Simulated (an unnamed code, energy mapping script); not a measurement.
# CoTe2 (Mattagamite): energy mapping under PBE+U (3.5 eV), part 2 of 3

Wanted: the magnetic order of CoTe2 (Mattagamite), its couplings and an estimate of its ordering temperature, by PBE+U (3.5 eV).

PBE with U = 3.5 eV on Co d, ortho-atomic projectors; plane waves, U on orthogonalised atomic orbitals unless named otherwise, collinear spin, no spin–orbit coupling.

So far. Step 4 (Run 1 (parallel; cell A, 12 atoms)): The run ends ferromagnetic.

The database entry behind the starting cell is an old determination (1938), so it need not match the best structure at ambient conditions.

## Step 5: Order 2: compensated +−+−, cell A of 12 atoms

This order reverses 2 of the 2 neighbours at 3.88 Å, 4 of the 8 neighbours at 4.55 Å and 0 of the 2 neighbours at 5.30 Å, counted for an average magnetic atom.

input.yaml reads:

```yaml
crystal:
  lattice:
    - [5.301, 0.0, 0.0]
    - [0.0, 6.298, 3.882]
    - [0.0, -6.298, 3.882]
  atoms:
    - { symbol: Co, position: [0.0, 0.0, 0.0], spin: 3.0 }
    - { symbol: Co, position: [0.0, 0.5, 0.5], spin: -3.0 }
    - { symbol: Co, position: [0.5, 0.5, 0.0], spin: 3.0 }
    - { symbol: Co, position: [0.5, 0.0, 0.5], spin: -3.0 }
    - { symbol: Te, position: [0.22, 0.18, 0.82] }
    - { symbol: Te, position: [0.22, 0.68, 0.32] }
    - { symbol: Te, position: [0.28, 0.68, 0.82] }
    - { symbol: Te, position: [0.28, 0.18, 0.32] }
    - { symbol: Te, position: [0.78, 0.32, 0.68] }
    - { symbol: Te, position: [0.78, 0.82, 0.18] }
    - { symbol: Te, position: [0.72, 0.32, 0.18] }
    - { symbol: Te, position: [0.72, 0.82, 0.68] }
magnetization:
  spin_polarized: true
kpoints:
  mp_grid: { grid: [7, 6, 6] }
hamiltonian:
  xc: pbe
  hubbard:
    sites:
      - { species: Co, l: d, u_eff: 3.5 }
      - { site: 0, l: d, u_eff: 3.5, starting_ns: [{ spin: up, occupation_matrix: co1_major }, { spin: down, occupation_matrix: co1_minor }] }
      - { site: 1, l: d, u_eff: 3.5, starting_ns: [{ spin: up, occupation_matrix: co1_minor }, { spin: down, occupation_matrix: co1_major }] }
      - { site: 2, l: d, u_eff: 3.5, starting_ns: [{ spin: up, occupation_matrix: co2_major }, { spin: down, occupation_matrix: co2_minor }] }
      - { site: 3, l: d, u_eff: 3.5, starting_ns: [{ spin: up, occupation_matrix: co2_minor }, { spin: down, occupation_matrix: co2_major }] }
    projectors: ortho-atomic
    occupation_matrices:
      co1_major:
        matrix:
          - [0.937, 0.0, 0.0, -0.024, 0.035]
          - [0.0, 0.912, 0.025, 0.0, 0.0]
          - [0.0, 0.025, 0.939, 0.0, 0.0]
          - [-0.024, 0.0, 0.0, 0.937, 0.023]
          - [0.035, 0.0, 0.0, 0.023, 0.924]
      co1_minor:
        matrix:
          - [0.821, 0.0, 0.0, -0.144, 0.217]
          - [0.0, 0.416, 0.268, 0.0, 0.0]
          - [0.0, 0.268, 0.778, 0.0, 0.0]
          - [-0.144, 0.0, 0.0, 0.768, 0.212]
          - [0.217, 0.0, 0.0, 0.212, 0.613]
      co2_major:
        matrix:
          - [0.937, 0.0, 0.0, -0.024, -0.035]
          - [0.0, 0.912, -0.025, 0.0, 0.0]
          - [0.0, -0.025, 0.939, 0.0, 0.0]
          - [-0.024, 0.0, 0.0, 0.937, -0.023]
          - [-0.035, 0.0, 0.0, -0.023, 0.924]
      co2_minor:
        matrix:
          - [0.821, 0.0, 0.0, -0.144, -0.217]
          - [0.0, 0.416, -0.268, 0.0, 0.0]
          - [0.0, -0.268, 0.778, 0.0, 0.0]
          - [-0.144, 0.0, 0.0, 0.768, -0.212]
          - [-0.217, 0.0, 0.0, -0.212, 0.613]
scf:
  occupations: { method: fermi_dirac, width: 0.05 }
output:
  eigenvalues: true
  write_density: true
  write_potential: true
  elf: true
  volumetric_format: npy
```

Started as:

```sh
> dft run input.yaml --threads 4 --pin off --max-ram 14336MiB --backend cpu --events-out ev --progress --plain --runs-dir out
```

Numbers of over 12 decimals in the logs are rounded to 6 here.

The log of the run:

```text
[...]
Crystal: 12 atoms, lattice volume = 259.207 Å³
Basis set: ecut = 420 eV, 5073 PW (Γ)
Bands: 125, of which v1, the nominal top of the filled ones, is band 98 counted from 1 (97 counted from 0)
Symmetry: 4 space group operations
[...]
k-points: 80 of 252
[...]
Starting moments: Σ|m| = 12 μB on 4 of 12 sites
Starting magnetic order: antiferromagnet; a translation exchanges its spin sublattices: spin-degenerate at every k-point
[...]
SCF iter   1: F=—  HF=-76345.601098 eV  |F-HF|=—  |Δ(HF+E_count)|=         —  Δρ=1.44e-1 (↑1.44e-1 ↓1.44e-1)  dr2=9.50e1  dr2_m=2.86e1  M=0.000 μB ∫|m|=3.966 μB  β_m=0.30  ethr=3.10e-3  ⟨swp⟩=6.0  Hψ=36899  notcnv=0  defer=558
[...]
SCF iter  17: F=-76337.785532 eV  HF=-76337.785532 eV  |F-HF|=2.02e-9  |Δ(HF+E_count)|=   5.74e-8  Δρ=1.46e-6 (↑1.46e-6 ↓1.46e-6)  dr2=8.82e-9  dr2_m=2.45e-9  M=0.000 μB ∫|m|=5.974 μB  ethr=5.10e-11  ⟨swp⟩=1.7  Hψ=21830  notcnv=0
SCF 1 converged in 17 iterations: F = -76337.785532 eV  dr2 = 8.82e-9
[...]
SCF converged after 17 iterations
Magnetization: 0.0000 μB (98.0000 up, 98.0000 down)
Absolute magnetization: 6.0004 μB (∫|ρ↑−ρ↓|, with the PAW one-centre terms)
[...]
Per-site moments (μB) at R_I (Å): [(1.217568, 1.051724), (-1.217568, 1.051724), (1.217568, 1.051724), (-1.217568, 1.051724), (-0.012126, 1.051724), (0.012126, 1.051724), (-0.012126, 1.051724), (0.012126, 1.051724), (0.012126, 1.051724), (-0.012126, 1.051724), (-0.012126, 1.051724), (0.012126, 1.051724)]
Free energy (F): -76337.785532 eV
[...]
Internal energy: -76337.751717 eV  (E = F + TS)
E sigma→0 (E₀):  -76337.768625 eV
Entropy (-TS):   -0.033815 eV (-2.818 meV/atom)
Fermi energy:    13.387390 eV
[...]
--- Specified on-site occupations, and those of the state reported ---
  electrons in the specified blocks: 32.1800 specified, 32.1997 found
[...]
--- Band table (eV; the first three rows and the last of 160) ---
  k-point 0 ↑: bands = [... 94 lower, 11.6419, 12.5356, 13.1410, 13.1412, 13.8289, 13.9246, 14.2057, 14.6767, ... 23 higher]
  k-point 1 ↑: bands = [... 94 lower, 11.6292, 12.6440, 12.7717, 13.1435, 13.6551, 13.8354, 14.2884, 14.5047, ... 23 higher]
  k-point 2 ↑: bands = [... 94 lower, 11.7239, 12.2002, 12.9189, 13.0024, 13.1373, 13.6907, 14.2836, 14.4468, ... 23 higher]
  k-point 79 ↓: bands = [... 94 lower, 12.1257, 12.1257, 12.6739, 12.6739, 13.7096, 13.7096, 14.4738, 14.4738, ... 23 higher]
Occupation matrices written to <dir>
```

Elapsed: 92 s, on 4 threads of Arm Neoverse V1, shared host; peak memory 3.6 GiB.

Spin moment in the sphere by atom:

```
atom  spin moment in the sphere (μB)
 Co1                            1.22
 Co2                           -1.22
 Co3                            1.22
 Co4                           -1.22
 Te5                           -0.01
 Te6                            0.01
 Te7                           -0.01
 Te8                            0.01
 Te9                            0.01
Te10                           -0.01
Te11                           -0.01
Te12                            0.01
```

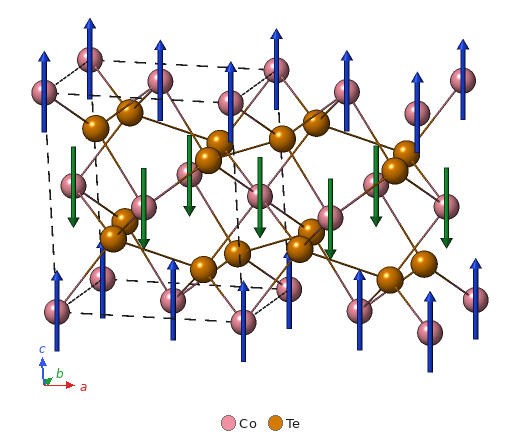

Spin moment in the sphere as arrows, the longest 1.22 μB. Up and down stand for the sign. Arrows give size and sign along the axis of quantisation, drawn up and down the page. The two directions have two colours. Bonds to atoms that aren't drawn are left out. 2×1×1 cells are drawn. Some periodic images of atoms are drawn too.

The run ends antiferromagnetic, 130.52 meV a magnetic atom above the parallel order of its cell (energies taken at zero occupation width, not the printed F).

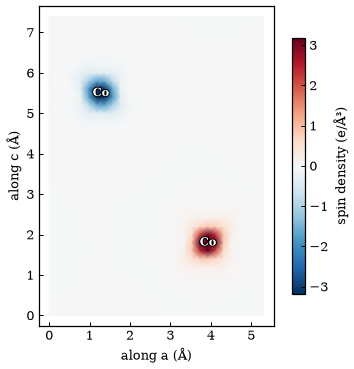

Spin density in the ac plane at fractional y = 0.000, with atoms of Co within 0.2 Å of it. The map starts off the cell's origin, so that atoms lie inside it.

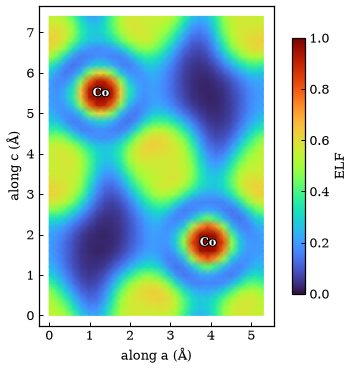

ELF in the ac plane at fractional y = 0.000, with atoms of Co within 0.2 Å of it. It is the smooth field of the valence electrons, not physical close to the nuclei. The map starts off the cell's origin, so that atoms lie inside it.

## Step 6: Order 3: uncompensated +++−, cell A of 12 atoms

This order reverses 1 of the 2 neighbours at 3.88 Å, 4 of the 8 neighbours at 4.55 Å and 0 of the 2 neighbours at 5.30 Å, counted for an average magnetic atom.

input.yaml: that of step 5 with these lines changed.

```diff
@@ -7,3 +7,3 @@
     - { symbol: Co, position: [0.0, 0.0, 0.0], spin: 3.0 }
-    - { symbol: Co, position: [0.0, 0.5, 0.5], spin: -3.0 }
+    - { symbol: Co, position: [0.0, 0.5, 0.5], spin: 3.0 }
     - { symbol: Co, position: [0.5, 0.5, 0.0], spin: 3.0 }
@@ -28,3 +28,3 @@
       - { site: 0, l: d, u_eff: 3.5, starting_ns: [{ spin: up, occupation_matrix: co1_major }, { spin: down, occupation_matrix: co1_minor }] }
-      - { site: 1, l: d, u_eff: 3.5, starting_ns: [{ spin: up, occupation_matrix: co1_minor }, { spin: down, occupation_matrix: co1_major }] }
+      - { site: 1, l: d, u_eff: 3.5, starting_ns: [{ spin: up, occupation_matrix: co1_major }, { spin: down, occupation_matrix: co1_minor }] }
       - { site: 2, l: d, u_eff: 3.5, starting_ns: [{ spin: up, occupation_matrix: co2_major }, { spin: down, occupation_matrix: co2_minor }] }
@@ -65,5 +65 @@
   eigenvalues: true
-  write_density: true
-  write_potential: true
-  elf: true
-  volumetric_format: npy
```

The log of the run:

```text
[...]
Crystal: 12 atoms, lattice volume = 259.207 Å³
Basis set: ecut = 420 eV, 5073 PW (Γ)
Bands: 125, of which v1, the nominal top of the filled ones, is band 98 counted from 1 (97 counted from 0)
Symmetry: 4 space group operations
[...]
k-points: 76 of 252
[...]
Starting moments: Σ|m| = 12 μB on 4 of 12 sites
[...]
k-point 1 ↑: bands = [... 94 lower, 11.3180, 11.7683, 12.6875, 12.7131, 12.8665, 13.7594, 13.9382, 14.2595, ... 23 higher]
  k-point 2 ↑: bands = [... 94 lower, 11.4753, 12.0985, 12.1595, 12.6916, 12.9388, 13.5958, 13.7215, 13.9194, ... 23 higher]
  k-point 75 ↓: bands = [... 94 lower, 12.3228, 12.8739, 13.6905, 13.7383, 14.0672, 14.2445, 14.4471, 14.5627, ... 23 higher]
Occupation matrices written to <dir>
[key lines of the parts left out:]
SCF converged after 21 iterations
Magnetization: 2.2472 μB (99.1236 up, 96.8764 down)
Free energy (F): -76337.895665 eV
Fermi energy:    13.403596 eV
```

The job ended after 2.8 min (4 threads; peak memory 3.8 GiB).

The run ends ferrimagnetic, 103.57 meV a magnetic atom above the parallel order of its cell (energies taken at zero occupation width, not the printed F).

## Step 7: Parallel start in cell B (6 atoms)

The parallel order again, as the reference for this cell.

input.yaml reads:

```yaml
crystal:
  lattice:
    - [0.0, 0.0, 3.882]
    - [5.301, 0.0, 0.0]
    - [0.0, 6.298, 0.0]
  atoms:
    - { symbol: Co, position: [0.0, 0.0, 0.0], spin: 3.0 }
    - { symbol: Co, position: [0.5, 0.5, 0.5], spin: 3.0 }
    - { symbol: Te, position: [0.0, 0.22, 0.36] }
    - { symbol: Te, position: [0.5, 0.28, 0.86] }
    - { symbol: Te, position: [0.0, 0.78, 0.64] }
    - { symbol: Te, position: [0.5, 0.72, 0.14] }
magnetization:
  spin_polarized: true
kpoints:
  mp_grid: { grid: [9, 7, 6] }
hamiltonian:
  xc: pbe
  hubbard:
    sites:
      - { species: Co, l: d, u_eff: 3.5 }
      - { site: 0, l: d, u_eff: 3.5, starting_ns: [{ spin: up, occupation_matrix: co1_major }, { spin: down, occupation_matrix: co1_minor }] }
      - { site: 1, l: d, u_eff: 3.5, starting_ns: [{ spin: up, occupation_matrix: co2_major }, { spin: down, occupation_matrix: co2_minor }] }
    projectors: ortho-atomic
    occupation_matrices:
      co1_major:
        matrix:
          - [0.937, 0.0, 0.0, -0.024, 0.035]
          - [0.0, 0.912, 0.025, 0.0, 0.0]
          - [0.0, 0.025, 0.939, 0.0, 0.0]
          - [-0.024, 0.0, 0.0, 0.937, 0.023]
          - [0.035, 0.0, 0.0, 0.023, 0.924]
      co1_minor:
        matrix:
          - [0.821, 0.0, 0.0, -0.144, 0.217]
          - [0.0, 0.416, 0.268, 0.0, 0.0]
          - [0.0, 0.268, 0.778, 0.0, 0.0]
          - [-0.144, 0.0, 0.0, 0.768, 0.212]
          - [0.217, 0.0, 0.0, 0.212, 0.613]
      co2_major:
        matrix:
          - [0.937, 0.0, 0.0, -0.024, -0.035]
          - [0.0, 0.912, -0.025, 0.0, 0.0]
          - [0.0, -0.025, 0.939, 0.0, 0.0]
          - [-0.024, 0.0, 0.0, 0.937, -0.023]
          - [-0.035, 0.0, 0.0, -0.023, 0.924]
      co2_minor:
        matrix:
          - [0.821, 0.0, 0.0, -0.144, -0.217]
          - [0.0, 0.416, -0.268, 0.0, 0.0]
          - [0.0, -0.268, 0.778, 0.0, 0.0]
          - [-0.144, 0.0, 0.0, 0.768, -0.212]
          - [-0.217, 0.0, 0.0, -0.212, 0.613]
scf:
  occupations: { method: fermi_dirac, width: 0.05 }
output:
  eigenvalues: true
```

The log of the run:

```text
[...]
Crystal: 6 atoms, lattice volume = 129.603 Å³
Basis set: ecut = 420 eV, 2557 PW (Γ)
Bands: 63, of which v1, the nominal top of the filled ones, is band 49 counted from 1 (48 counted from 0)
Symmetry: 8 space group operations
[...]
k-points: 80 of 378
[...]
Starting moments: Σ|m| = 6 μB on 2 of 6 sites
[...]
k-point 1 ↑: bands = [... 45 lower, 10.6895, 11.2663, 11.9490, 12.9013, 14.2434, 14.4816, 14.7769, 15.1385, ... 10 higher]
  k-point 2 ↑: bands = [... 45 lower, 11.0771, 11.3849, 12.2972, 12.3218, 13.6758, 14.0344, 14.9913, 15.1383, ... 10 higher]
  k-point 79 ↓: bands = [... 45 lower, 11.5122, 11.6748, 11.6748, 14.1064, 14.1064, 15.4346, 15.4346, 15.9842, ... 10 higher]
Occupation matrices written to <dir>
[key lines of the parts left out:]
SCF converged after 15 iterations
Magnetization: 2.0008 μB (50.0004 up, 47.9996 down)
Free energy (F): -38169.155680 eV
Fermi energy:    13.385723 eV
```

The job ended after 38 s (4 threads; peak memory 1.3 GiB).

The run ends ferromagnetic. For each magnetic atom its energy differs from the parallel run of the first cell by -1.76 meV, an error that one common reference would have brought in.

## Step 8: Run 5 (compensated +−; cell B, 6 atoms)

This order reverses 0 of the 2 neighbours at 3.88 Å, 8 of the 8 neighbours at 4.55 Å and 0 of the 2 neighbours at 5.30 Å, counted for an average magnetic atom.

input.yaml: that of step 7 with these lines changed.

```diff
@@ -7,3 +7,3 @@
     - { symbol: Co, position: [0.0, 0.0, 0.0], spin: 3.0 }
-    - { symbol: Co, position: [0.5, 0.5, 0.5], spin: 3.0 }
+    - { symbol: Co, position: [0.5, 0.5, 0.5], spin: -3.0 }
     - { symbol: Te, position: [0.0, 0.22, 0.36] }
@@ -22,3 +22,3 @@
       - { site: 0, l: d, u_eff: 3.5, starting_ns: [{ spin: up, occupation_matrix: co1_major }, { spin: down, occupation_matrix: co1_minor }] }
-      - { site: 1, l: d, u_eff: 3.5, starting_ns: [{ spin: up, occupation_matrix: co2_major }, { spin: down, occupation_matrix: co2_minor }] }
+      - { site: 1, l: d, u_eff: 3.5, starting_ns: [{ spin: up, occupation_matrix: co2_minor }, { spin: down, occupation_matrix: co2_major }] }
     projectors: ortho-atomic
```

The log of the run:

```text
[...]
Crystal: 6 atoms, lattice volume = 129.603 Å³
Basis set: ecut = 420 eV, 2557 PW (Γ)
Bands: 63, of which v1, the nominal top of the filled ones, is band 49 counted from 1 (48 counted from 0)
Symmetry: 4 space group operations
[...]
k-points: 110 of 378
[...]
Starting moments: Σ|m| = 6 μB on 2 of 6 sites
[...]
k-point 1 ↑: bands = [... 45 lower, 11.8002, 11.8814, 12.9645, 13.1399, 14.2985, 14.9495, 15.3062, 15.9762, ... 10 higher]
  k-point 2 ↑: bands = [... 45 lower, 11.7898, 11.8399, 12.6366, 13.1148, 13.7688, 14.8512, 15.0320, 15.7201, ... 10 higher]
  k-point 109 ↓: bands = [... 45 lower, 11.3493, 11.6162, 11.6737, 13.1148, 13.5575, 14.4801, 14.7101, 15.6932, ... 10 higher]
Occupation matrices written to <dir>
[key lines of the parts left out:]
SCF converged after 21 iterations
Magnetization: -0.0000 μB (49.0000 up, 49.0000 down)
Free energy (F): -38168.865735 eV
Fermi energy:    13.404039 eV
```

It took 76 s on 4 threads; peak memory 1.6 GiB.

The run ends antiferromagnetic, 146.88 meV a magnetic atom above the parallel order of its cell (energies taken at zero occupation width, not the printed F).

## Step 9: Order 6: parallel, cell C of 12 atoms

The parallel order again, as the reference for this cell.

input.yaml: that of step 8 with these lines changed.

```diff
@@ -2,12 +2,18 @@
   lattice:
-    - [0.0, 0.0, 3.882]
-    - [5.301, 0.0, 0.0]
-    - [0.0, 6.298, 0.0]
+    - [0.0, 0.0, -3.882]
+    - [5.301, 6.298, 0.0]
+    - [5.301, -6.298, 0.0]
   atoms:
     - { symbol: Co, position: [0.0, 0.0, 0.0], spin: 3.0 }
-    - { symbol: Co, position: [0.5, 0.5, 0.5], spin: -3.0 }
-    - { symbol: Te, position: [0.0, 0.22, 0.36] }
-    - { symbol: Te, position: [0.5, 0.28, 0.86] }
-    - { symbol: Te, position: [0.0, 0.78, 0.64] }
-    - { symbol: Te, position: [0.5, 0.72, 0.14] }
+    - { symbol: Co, position: [0.0, 0.5, 0.5], spin: 3.0 }
+    - { symbol: Co, position: [0.5, 0.5, 0.0], spin: 3.0 }
+    - { symbol: Co, position: [0.5, 0.0, 0.5], spin: 3.0 }
+    - { symbol: Te, position: [0.0, 0.29, 0.93] }
+    - { symbol: Te, position: [0.0, 0.79, 0.43] }
+    - { symbol: Te, position: [0.5, 0.57, 0.71] }
+    - { symbol: Te, position: [0.5, 0.07, 0.21] }
+    - { symbol: Te, position: [0.0, 0.71, 0.07] }
+    - { symbol: Te, position: [0.0, 0.21, 0.57] }
+    - { symbol: Te, position: [0.5, 0.43, 0.29] }
+    - { symbol: Te, position: [0.5, 0.93, 0.79] }
 magnetization:
@@ -15,3 +21,3 @@
 kpoints:
-  mp_grid: { grid: [9, 7, 6] }
+  mp_grid: { grid: [9, 5, 5] }
 hamiltonian:
@@ -22,3 +28,5 @@
       - { site: 0, l: d, u_eff: 3.5, starting_ns: [{ spin: up, occupation_matrix: co1_major }, { spin: down, occupation_matrix: co1_minor }] }
-      - { site: 1, l: d, u_eff: 3.5, starting_ns: [{ spin: up, occupation_matrix: co2_minor }, { spin: down, occupation_matrix: co2_major }] }
+      - { site: 1, l: d, u_eff: 3.5, starting_ns: [{ spin: up, occupation_matrix: co1_major }, { spin: down, occupation_matrix: co1_minor }] }
+      - { site: 2, l: d, u_eff: 3.5, starting_ns: [{ spin: up, occupation_matrix: co2_major }, { spin: down, occupation_matrix: co2_minor }] }
+      - { site: 3, l: d, u_eff: 3.5, starting_ns: [{ spin: up, occupation_matrix: co2_major }, { spin: down, occupation_matrix: co2_minor }] }
     projectors: ortho-atomic
```

The log of the run:

```text
[...]
Crystal: 12 atoms, lattice volume = 259.207 Å³
Basis set: ecut = 420 eV, 5101 PW (Γ)
Bands: 125, of which v1, the nominal top of the filled ones, is band 98 counted from 1 (97 counted from 0)
Symmetry: 16 space group operations
[...]
k-points: 45 of 225
[...]
Starting moments: Σ|m| = 12 μB on 4 of 12 sites
[...]
k-point 1 ↑: bands = [... 94 lower, 12.1285, 12.3128, 12.3314, 12.9302, 13.1162, 13.7950, 13.9968, 14.5047, ... 23 higher]
  k-point 2 ↑: bands = [... 94 lower, 12.6167, 12.8362, 12.9052, 12.9519, 13.5283, 13.9377, 14.0286, 14.3646, ... 23 higher]
  k-point 44 ↓: bands = [... 94 lower, 11.9379, 11.9379, 14.1205, 14.1284, 14.5939, 14.5939, 14.8703, 14.8703, ... 23 higher]
Occupation matrices written to <dir>
[key lines of the parts left out:]
SCF converged after 15 iterations
Magnetization: 4.0017 μB (100.0008 up, 95.9992 down)
Free energy (F): -76338.310496 eV
Fermi energy:    13.378492 eV
```

Run time: 81 s. Hardware: 4 threads; peak memory 2.6 GiB.

The run ends ferromagnetic. For each magnetic atom its energy differs from the parallel run of the first cell by -1.82 meV, an error that one common reference would have brought in.

## Step 10: Compensated +−+− start in cell C (12 atoms)

This order reverses 0 of the 2 neighbours at 3.88 Å, 4 of the 8 neighbours at 4.55 Å and 2 of the 2 neighbours at 5.30 Å, counted for an average magnetic atom.

input.yaml: that of step 9 with these lines changed.

```diff
@@ -7,5 +7,5 @@
     - { symbol: Co, position: [0.0, 0.0, 0.0], spin: 3.0 }
-    - { symbol: Co, position: [0.0, 0.5, 0.5], spin: 3.0 }
+    - { symbol: Co, position: [0.0, 0.5, 0.5], spin: -3.0 }
     - { symbol: Co, position: [0.5, 0.5, 0.0], spin: 3.0 }
-    - { symbol: Co, position: [0.5, 0.0, 0.5], spin: 3.0 }
+    - { symbol: Co, position: [0.5, 0.0, 0.5], spin: -3.0 }
     - { symbol: Te, position: [0.0, 0.29, 0.93] }
@@ -28,5 +28,5 @@
       - { site: 0, l: d, u_eff: 3.5, starting_ns: [{ spin: up, occupation_matrix: co1_major }, { spin: down, occupation_matrix: co1_minor }] }
-      - { site: 1, l: d, u_eff: 3.5, starting_ns: [{ spin: up, occupation_matrix: co1_major }, { spin: down, occupation_matrix: co1_minor }] }
+      - { site: 1, l: d, u_eff: 3.5, starting_ns: [{ spin: up, occupation_matrix: co1_minor }, { spin: down, occupation_matrix: co1_major }] }
       - { site: 2, l: d, u_eff: 3.5, starting_ns: [{ spin: up, occupation_matrix: co2_major }, { spin: down, occupation_matrix: co2_minor }] }
-      - { site: 3, l: d, u_eff: 3.5, starting_ns: [{ spin: up, occupation_matrix: co2_major }, { spin: down, occupation_matrix: co2_minor }] }
+      - { site: 3, l: d, u_eff: 3.5, starting_ns: [{ spin: up, occupation_matrix: co2_minor }, { spin: down, occupation_matrix: co2_major }] }
     projectors: ortho-atomic
```

The log of the run:

```text
[...]
Crystal: 12 atoms, lattice volume = 259.207 Å³
Basis set: ecut = 420 eV, 5101 PW (Γ)
Bands: 125, of which v1, the nominal top of the filled ones, is band 98 counted from 1 (97 counted from 0)
Symmetry: 4 space group operations
[...]
k-points: 65 of 225
[...]
Starting moments: Σ|m| = 12 μB on 4 of 12 sites
[...]
k-point 1 ↑: bands = [... 94 lower, 12.3397, 12.4474, 13.1020, 13.5520, 14.1571, 14.2883, 14.3369, 14.5688, ... 23 higher]
  k-point 2 ↑: bands = [... 94 lower, 12.6227, 12.9506, 13.0242, 13.7576, 13.9516, 14.2268, 14.3481, 14.5224, ... 23 higher]
  k-point 64 ↓: bands = [... 94 lower, 11.5962, 11.6933, 12.1330, 12.8748, 13.2352, 13.8965, 14.0812, 14.4710, ... 23 higher]
Occupation matrices written to <dir>
[key lines of the parts left out:]
SCF converged after 20 iterations
Magnetization: 0.0000 μB (98.0000 up, 98.0000 down)
Free energy (F): -76337.869502 eV
Fermi energy:    13.392854 eV
```

It took 76 s on 4 threads; peak memory 3.2 GiB.

The run ends antiferromagnetic, 112.38 meV a magnetic atom above the parallel order of its cell (energies taken at zero occupation width, not the printed F).

[end of part 2 of 3]

[Logs and program files are shortened in this print: banners, set-up blocks, solver, clock and traceback lines can be left out without a mark of their own.]

[Logs are printed without paths, hosts, clocks, repeated set-up lines and the standing remarks that a program may print on its own settings, such as how far it seeks lower states.]

[Hosts, paths, dates, database ids (printed as entryN), source tags and the programs' standing remarks are cut or masked in the printed files.]

[Where a cell is said to come from a database of computed structures, the database is the Materials Project.]
